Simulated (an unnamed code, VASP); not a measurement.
# Cross-check of ZnSe (Stilleite) between VASP and the unnamed code

One calculation is typed for both programs; each brings its own data sets and cutoff. How far apart do they land?

Method: plane waves, with VASP 6.6.1 beside it; single point at r2SCAN, in the unnamed code.

## Step 1: Starting point

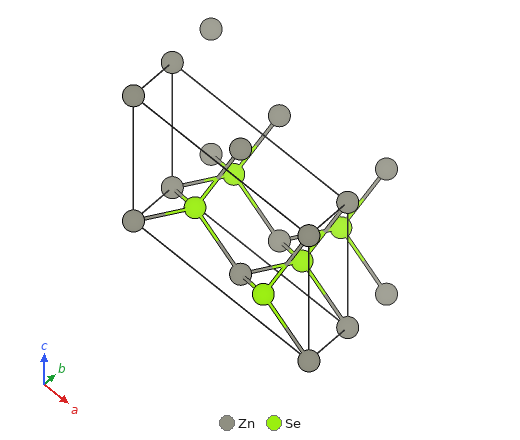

The cell as given, slightly off an axis (zinc grey, selenium green). 1×2×1 cells are drawn. This picture shows the conventional cell, with its axes. Bonds to atoms that aren't drawn are left out. Some periodic images of atoms are drawn too.

As a file:

```xyz
2
Lattice="0.0000 2.8338 2.8338 2.8338 0.0000 2.8338 2.8338 2.8338 0.0000" Properties=species:S:1:pos:R:3 pbc="T T T"
Zn    0.0034   -0.0056    0.0047
Se    1.4147    1.4131    1.3663
```

## Step 2: VASP: single point, r2SCAN

A single point gives forces, pressure and levels at one fixed geometry, so differences don't come from the geometry; what else differs is listed under the comparison.

Lines of VASP's logs that name or quote its potential files are left out.

Contents of INCAR:

```
SYSTEM = ZnSe
PREC = Accurate
ENCUT = 400
EDIFF = 1E-06
NELM = 100
ISMEAR = -1
SIGMA = 0.2
LREAL = .FALSE.
ALGO = Normal
METAGGA = R2SCAN
LASPH = .TRUE.
NBANDS = 15
LORBIT = 11
LWAVE = .FALSE.
LCHARG = .FALSE.
KPAR = 2
ISIF = 2
```

Contents of POSCAR:

```
ZnSe
1.0
    0.0000000000      2.8338000000      2.8338000000
    2.8338000000      0.0000000000      2.8338000000
    2.8338000000      2.8338000000      0.0000000000
Zn Se
1 1
Direct
   -0.0007710000      0.0024180000     -0.0012080000
    0.2407990000      0.2413540000      0.2578680000
```

Contents of KPOINTS:

```
Automatic mesh
0
Gamma
8 8 8
0 0 0
```

The projector-augmented-wave data sets are Zn and Se (PBE family, release 64).

The run is started by

```
$ mpirun -np 2 vasp_std
```

Numbers of over 12 decimals in the logs are rounded to 6 here.

What it wrote:

```text
[banner, memory and clock lines left out]
running    2 mpi-ranks, on    1 nodes
 distrk:  each k-point on    1 cores,    2 groups
 distr:  one band on    1 cores,    1 groups

 POSCAR found type information on POSCAR ZnSe
 POSCAR found :  2 types and       2 ions
|                                                                             |
|               ----> ADVICE to this user running VASP <----                  |
|                                                                             |
|     You enforced a specific xc type in the INCAR file but a different       |
|     [... a line on the potential file left out ...]
|     I HOPE YOU KNOW WHAT YOU ARE DOING!                                     |
|                                                                             |

 LDA part: xc-table for (None), standard interpolation
 POSCAR, INCAR and KPOINTS ok, starting setup
 FFT: planning ... GRIDC
 FFT: planning ... GRID_SOFT
 FFT: planning ... GRID
 WAVECAR not read
 entering main loop
       N       E                     dE             d eps       ncg     rms          rms(c)
DAV:   1     0.581326226407E+02    0.58133E+02   -0.78140E+03  7808   0.116E+03
DAV:   2    -0.229346155215E+02   -0.81067E+02   -0.76940E+02  8941   0.234E+02
DAV:   3    -0.276424922633E+02   -0.47079E+01   -0.46919E+01  9319   0.598E+01
DAV:   4    -0.276758729825E+02   -0.33381E-01   -0.33378E-01  9585   0.549E+00
DAV:   5    -0.276760222211E+02   -0.14924E-03   -0.14924E-03  9718   0.322E-01    0.505E+00
DAV:   6    -0.249080123395E+02    0.27680E+01   -0.13877E+00  8752   0.341E+01    0.471E+00
DAV:   7    -0.248783609301E+02    0.29651E-01   -0.30698E-01  9704   0.915E+00    0.222E+00
DAV:   8    -0.248923147222E+02   -0.13954E-01   -0.35025E-02  9592   0.180E+00    0.538E-01
DAV:   9    -0.248941363760E+02   -0.18217E-02   -0.42854E-03 10313   0.152E+00    0.870E-02
DAV:  10    -0.248942549944E+02   -0.11862E-03   -0.94966E-04  9012   0.427E-01    0.543E-02
DAV:  11    -0.248942307311E+02    0.24263E-04   -0.35470E-04 10439   0.420E-01    0.422E-02
DAV:  12    -0.248942183254E+02    0.12406E-04   -0.10188E-04  9445   0.248E-01    0.764E-03
DAV:  13    -0.248942253396E+02   -0.70141E-05   -0.11263E-05 10369   0.649E-02    0.440E-03
DAV:  14    -0.248942242647E+02    0.10748E-05   -0.25667E-06  6778   0.301E-02    0.795E-04
DAV:  15    -0.248942252683E+02   -0.10036E-05   -0.14142E-07  4131   0.796E-03    0.290E-04
DAV:  16    -0.248942250818E+02    0.18651E-06   -0.64129E-08  4089   0.411E-03
   1 F= -.24894225E+02 E0= -.24893980E+02  d E =-.490449E-03
```

OUTCAR, selected parts (step 2):

```text
ion  position               nearest neighbor table
   1  0.999  0.002  0.999-   2 2.42   2 2.42   2 2.48   2 2.49
   2  0.241  0.241  0.258-   1 2.42   1 2.42   1 2.48   1 2.49

  LATTYP: Found a face centered cubic cell.
 ALAT       =     5.6676000000

 Subroutine GETGRP returns: Found  1 space group operations
 (whereof  1 operations were pure point group operations)

The static configuration has the point symmetry C_1 .

 Found    260 irreducible k-points:

   k-points           NKPTS =    260   k-points in BZ     NKDIM =    260   number of bands    NBANDS=     15

   dimension x,y,z NGX =    28 NGY =   28 NGZ =   28
   dimension x,y,z NGXF=    56 NGYF=   56 NGZF=   56

   ENCUT  =  400.0 eV  29.40 Ry    5.42 a.u.   6.54  6.54  6.54*2*pi/ulx,y,z

   NELECT =      18.0000    total number of electrons

 k-points in reciprocal lattice and weights: Automatic mesh
   0.00000000  0.00000000  0.00000000       0.002
   0.12500000  0.00000000  0.00000000       0.004
   0.00000000  0.12500000  0.00000000       0.004
   0.00000000  0.00000000  0.12500000       0.004
   0.12500000  0.12500000  0.12500000       0.004
   0.25000000  0.00000000  0.00000000       0.004
   0.00000000  0.25000000  0.00000000       0.004
   0.00000000  0.00000000  0.25000000       0.004
   0.25000000  0.25000000  0.25000000       0.004
[...]
0.25000000 -0.25000000  0.50000000       0.004
   0.50000000  0.25000000 -0.25000000       0.004

 average (electrostatic) potential at core
       1 -42.6597       2 -60.4170

 E-fermi :   2.5342

 k-point     1 :       0.0000    0.0000    0.0000
  band No.  band energies     occupation
    ...
      5      -4.9898      2.00000
      6      -4.9891      2.00000
      7       1.2294      1.99707
      8       1.3019      1.99579
      9       1.3560      1.99449
     10       3.1656      0.08165
     11       7.5792      0.00000
     12       7.6111      0.00000
     13       7.6635      0.00000
     14      11.8820      0.00000
    ...

 k-point     2 :       0.1250    0.0000    0.0000
  band No.  band energies     occupation
    ...
      5      -4.9906      2.00000
      6      -4.9895      2.00000
      7       0.0810      1.99999
      8       1.0757      1.99864
      9       1.1843      1.99766
     10       4.0775      0.00089
     11       7.5212      0.00000
     12       7.8346      0.00000
     13       7.9332      0.00000
     14      12.5369      0.00000
    ...

 k-point     3 :       0.0000    0.1250    0.0000
  band No.  band energies     occupation
    ...
      5      -4.9905      2.00000
      6      -4.9894      2.00000
      7       0.0920      1.99999
      8       1.0780      1.99862
      9       1.1745      1.99777
     10       4.0737      0.00091
     11       7.5198      0.00000
     12       7.8371      0.00000
     13       7.9274      0.00000
     14      12.5455      0.00000
    ...

  Total       -0.0594367     -0.0578820     -0.0808749      0.2955499      0.0307612     -0.0100649
  in kB       -2.0923190     -2.0375898     -2.8469939     10.4040848      1.0828701     -0.3543091
  external PRESSURE =      -2.3256342 kB  Pullay stress =       0.0000000 kB

  energy-cutoff  :      400.00
  volume of cell :       45.51
      direct lattice vectors                 reciprocal lattice vectors
     0.000000000  2.833800000  2.833800000    -0.176441527  0.176441527  0.176441527
     2.833800000  0.000000000  2.833800000     0.176441527 -0.176441527  0.176441527
     2.833800000  2.833800000  0.000000000     0.176441527  0.176441527 -0.176441527

 POSITION                                       TOTAL-FORCE (eV/Angst)
 -----------------------------------------------------------------------------------
      2.83723      5.66199      2.83847        -0.025861     -0.000631     -0.297698
      1.41470      1.41312      1.36633         0.025861      0.000631      0.297698
 -----------------------------------------------------------------------------------
    total drift:                                0.006291     -0.008938      0.008661

  FREE ENERGIE OF THE ION-ELECTRON SYSTEM (eV)
  ---------------------------------------------------
  free  energy   TOTEN  =       -24.8942250818 eV

  energy  without entropy=      -24.8937346330  energy(sigma->0) =      -24.89397986

 total charge
# of ion       s       p       d       tot
------------------------------------------
    1        0.512   0.444   9.802  10.758
    2        1.430   2.484   0.030   3.944
--------------------------------------------------
tot          1.943   2.928   9.832  14.702

[... 3 further parts left out ...]
```

The run ends at a pressure of -0.23 GPa, with forces up to 0.30 eV/Å.

## Step 3: unnamed code: single point, r2SCAN

The unnamed code runs on its default PAW (the set named soft_2) files.

The same cell, functional, mesh and smearing now go to the unnamed code, which takes its cutoff from its data sets.

Contents of input.yaml:

```yaml
crystal:
  lattice:
    - [0.0, 2.8338, 2.8338]
    - [2.8338, 0.0, 2.8338]
    - [2.8338, 2.8338, 0.0]
  atoms:
    - { symbol: Zn, position: [-0.000771, 0.002418, -0.001208] }
    - { symbol: Se, position: [0.240799, 0.241354, 0.257868] }
hamiltonian:
  xc: r2scan
  pseudopotentials: { kind: paw }
kpoints:
  mp_grid: { grid: [8, 8, 8] }
scf:
  occupations: { method: fermi_dirac, width: 0.2 }
  n_extra_bands: 4
output:
  forces: true
  stress: true
  eigenvalues: true
```

The run is started by

```
$ dft run input.yaml --threads 2 --pin off --max-ram 4608MiB --backend cpu --events-out ev --progress --plain --runs-dir out
```

What it wrote:

```text
scf.n_extra_bands = 4 over 14 filled bands (N_el = 28.0): the run solves 18 bands
Engine: dft, aarch64-unknown-linux-gnu
Pseudopotentials: kind: paw
Pseudopotential: Zn, paw, valence charge 12, recommended cutoff 500 eV (meta_gga), Zn.paw
Pseudopotential: Se, paw, valence charge 16, recommended cutoff 500 eV (meta_gga), Se.paw
Functional definition: r2SCAN
  parameter k0 = 0.174
  parameter k1 = 0.065
  parameter a1 = 4.9479
  exchange = r2scan_x(k0 = k0, k1 = k1, a1 = a1)
  correlation = r2scan_c
Crystal: 2 atoms, lattice volume = 45.513 Å³
Basis set: ecut = 500 eV, 1139 PW (Γ), exchange–correlation on 120×120×120 points (64 copies of the dense FFT grid, shifted against one another)
Bands: 18, of which v1, the nominal top of the filled ones, is band 14 counted from 1 (13 counted from 0)
Symmetry: 1 space group operations
Space group: P1 (ITA 1), of the structure as read, at distance tolerance 3.6e-5 Å
k-points: 260 of 512 (time reversal used)
Non-local potential: Zn, projectors of the file, l = 0: 2, l = 1: 2, l = 2: 3, l = 3: 1
Non-local potential: Se, projectors of the file, l = 0: 2, l = 1: 2, l = 2: 3, l = 3: 1
PAW form: soft (Blöchl's): semilocal exchange-correlation on the pseudo side does not see the compensation charge
PAW frozen core: Zn, regenerated for the run's functional (the file was generated under x = pbe(κ = 0.804, μ = 0.219515), c = pbe(β = 0.066725))
PAW frozen core: Se, regenerated for the run's functional (the file was generated under x = pbe(κ = 0.804, μ = 0.219515), c = pbe(β = 0.066725))
PAW one-centre angular grid: Zn, 590 points (default); XC on 261 of its mesh's 2673 points in the sphere
PAW one-centre angular grid: Se, 590 points (default); XC on 160 Gauss nodes
Initial density: superposition of atomic densities (neutral atoms: chi_scale 0, normalization atom), corrected by the library's trained network
Initial wavefunctions: pseudopotential atomic-orbital guess
Functional: x = r2scan, c = r2scan; τ floored in thin density (d = 2e-4 eV/Å³)
SCF iter   1: F=—  HF=-8805.493801 eV  |F-HF|=—  |Δ(HF+E_count)|=         —  Δρ=1.40e-2  dr2=4.16e-2  dr2_τ=5.65e-3  ethr=1.77e-3  ⟨swp⟩=5.0  Hψ=23699  notcnv=0
preconditioner: auto → none  [insulator: Δε(μ)=1.799 eV  Ē_g=12.737 eV  σ=0.200 eV  W_gap=0.96  n_scr=14 (ndim 8)  ℏωp=23.4 eV  f_vac=0.115  D(μ)=0.00/eV (n_scr^D=0)  ε∞_Penn≈4.4]
SCF iter   2: F=—  HF=-8805.493628 eV  |F-HF|=—  |Δ(HF+E_count)|=   1.73e-4  Δρ=3.22e-3  dr2=5.42e-3  dr2_τ=1.92e-4  ethr=1.48e-4  ⟨swp⟩=2.0  Hψ=9864  notcnv=0
SCF iter   3: F=—  HF=-8805.490075 eV  |F-HF|=—  |Δ(HF+E_count)|=   3.55e-3  Δρ=2.69e-3  dr2=1.38e-3  dr2_τ=1.16e-5  ethr=1.93e-5  ⟨swp⟩=2.0  Hψ=6760  notcnv=0
SCF iter   4: F=—  HF=-8805.490257 eV  |F-HF|=—  |Δ(HF+E_count)|=   1.82e-4  Δρ=5.36e-4  dr2=7.81e-5  dr2_τ=3.84e-6  ethr=4.92e-6  ⟨swp⟩=2.0  Hψ=8823  notcnv=0
SCF iter   5: F=—  HF=-8805.490248 eV  |F-HF|=—  |Δ(HF+E_count)|=   9.48e-6  Δρ=4.08e-5  dr2=5.05e-7  dr2_τ=1.76e-8  ethr=2.79e-7  ⟨swp⟩=2.0  Hψ=8320  notcnv=0
SCF iter   6: F=—  HF=-8805.490248 eV  |F-HF|=—  |Δ(HF+E_count)|=   8.12e-9  Δρ=3.40e-5  dr2=4.32e-7  dr2_τ=5.34e-9  ethr=3.57e-10  ⟨swp⟩=6.5  Hψ=23838  notcnv=0
SCF iter   7: F=-8805.490247 eV  HF=-8805.490247 eV  |F-HF|=7.18e-9  |Δ(HF+E_count)|=   3.76e-8  Δρ=1.07e-5  dr2=3.87e-8  dr2_τ=1.23e-10  ethr=3.57e-10  ⟨swp⟩=3.1  Hψ=17429  notcnv=0
SCF 1 converged in 7 iterations: F = -8805.490247 eV  dr2 = 3.87e-8
  greatest PAW one-centre occupation: 1.000 electrons in one spin orbital (limit 2), on the Se atom at site 1 (counted from 0), in its partial waves of l = 2
SCF converged after 7 iterations
Free energy (F): -8805.490247 eV
Harris-Foulkes:  -8805.490247 eV  (|F-HF|=7.18e-9)
Internal energy: -8805.489755 eV  (E = F + TS)
E sigma→0 (E₀):  -8805.490001 eV
Entropy (-TS):   -0.000492 eV (-0.246 meV/atom)
Fermi energy:    7.700231 eV
--- Per-component energies (eV) ---
  E_band       = -399.790834
  E_kinetic    = 249.549443
  E_local      = -4398.593743  (includes V_loc(G=0)·N_el)
  E_nonlocal   = 22.935218
  E_hartree    = 2040.806722
  E_xc         = -222.222477
  E_vxc        = -159.273265  (∫ρ·V_xc dr)
  E_paw        = -3775.466274  (= ΣΔE_a)
  E_vpaw       = -204.089698  (= ΣTr[D̂ρ^β])
  E_aug_tail   = -0.000235  (compensation charges beyond the density's cutoff)
  E_vtau       = 8.077194  (kinetic-family band-sum trace: ∫τ·v_τ [+ j·A + Jᵃ·Aᵃ] dr)
  E_ewald      = -2720.551020
  E_core_change = -1.947389  (= ΣΔE_core)
  E_smearing   = -0.000492  (= −TS)
  E_closure    = -0.000000  (closes the sum)
  Σ components = -8805.490247   (vs F -8805.490247, Δ=0.00e0)
--- Forces (eV/Å), atoms counted from 1 ---
  atom   1  Zn    -0.02909406     0.00379178    -0.30160019
  atom   2  Se     0.02909521    -0.00379457     0.30159557
  max |Σ_I F_I| component: 4.62e-6 eV/Å
--- Stress (GPa, compression-positive) ---
        0.037399       1.024340      -0.013060
        1.024340       0.038146       0.098516
       -0.013060       0.098516      -0.040419
  P = ⅓ Tr σ = 0.0117 GPa (0.117 kbar)
--- Band table (eV; the first three rows and the last of 260) ---
  k-point 0: bands = [... 10 lower, 0.1708, 6.3979, 6.4693, 6.5224, 8.3306, 12.7527, 12.7847, 12.8371]
  k-point 1: bands = [... 10 lower, 0.1689, 5.1726, 6.2790, 6.3709, 9.2617, 12.7300, 13.0039, 13.1046]
  k-point 2: bands = [... 10 lower, 0.1703, 3.3860, 5.9246, 6.0460, 9.7749, 13.3516, 13.5027, 13.6090]
  k-point 259: bands = [... 10 lower, 0.3233, 1.0857, 5.4980, 5.6462, 9.5765, 13.2485, 13.5088, 15.5610]
```

Wall time 40 s (2 threads of Arm Neoverse N1, shared host); peak memory 0.63 GiB; 79 s of CPU time.

The run ends at a pressure of 0.01 GPa, with forces up to 0.30 eV/Å.

## Step 4: Differences

Known differences besides the PAW data sets themselves: VASP keeps PBE cores, the unnamed code makes them for the functional; the data sets hold 28 valence electrons in the unnamed code (default PAW (the set named soft_2) files) and 18 in VASP; the cutoff is 500 eV in the unnamed code and 400 eV in VASP. Total energies have different zeros and are not compared.

Compared:

```csv
quantity,unnamed code,VASP,difference
pressure (GPa),0.01,-0.23,+0.24
gap on the k mesh (eV),1.808,1.810,-0.001
```

Forces (eV/Å; atoms numbered as in POSCAR):

| atom | unnamed code x, y, z | VASP x, y, z |
| --- | --- | --- |
| Zn1 | -0.029, 0.004, -0.302 | -0.026, -0.001, -0.298 |
| Se2 | 0.029, -0.004, 0.302 | 0.026, 0.001, 0.298 |

The forces differ by 3.9 meV/Å r.m.s., which is 2.2 % of the r.m.s. force of 0.17 eV/Å (both taken over all components).

## Step 5: Further runs

An all-electron run, which needs no data sets, serves as referee.

| run | r.m.s. force difference (meV/Å) |
| --- | --- |
| as above | 3.9 |
| unnamed code's all-electron LAPW method | 4.2 |

The further unnamed-code run took 2.8 min on 2 threads of Arm Neoverse N1, shared host.

## Step 6: Outcome

```json
{
 "r.m.s. force difference (single point, r2SCAN)": "3.9 meV/Å"
}
```

What this shows: The r.m.s. force difference is 3.9 meV/Å (single point, r2SCAN), within the 12 meV/Å picked in this series as the mark of a large difference. For single point, r2SCAN: no further run halves the r.m.s. force difference; only the unnamed code's side was varied. The all-electron run, which needs no data set, lies 4.2 meV/Å from VASP, against 3.9 for the unnamed code's PAW result. Differences of this kind measure data sets and numerical settings, not the functional's error against experiment.

[Lines on the potential files, build, host, timing and source positions are cut from VASP's logs without a mark.]

[Logs are printed without paths, hosts, clocks, repeated set-up lines and the standing remarks that a program may print on its own settings, such as how far it seeks lower states.]

[Hosts, paths, dates, database ids (printed as entryN), source tags and the programs' standing remarks are cut or masked in the printed files.]
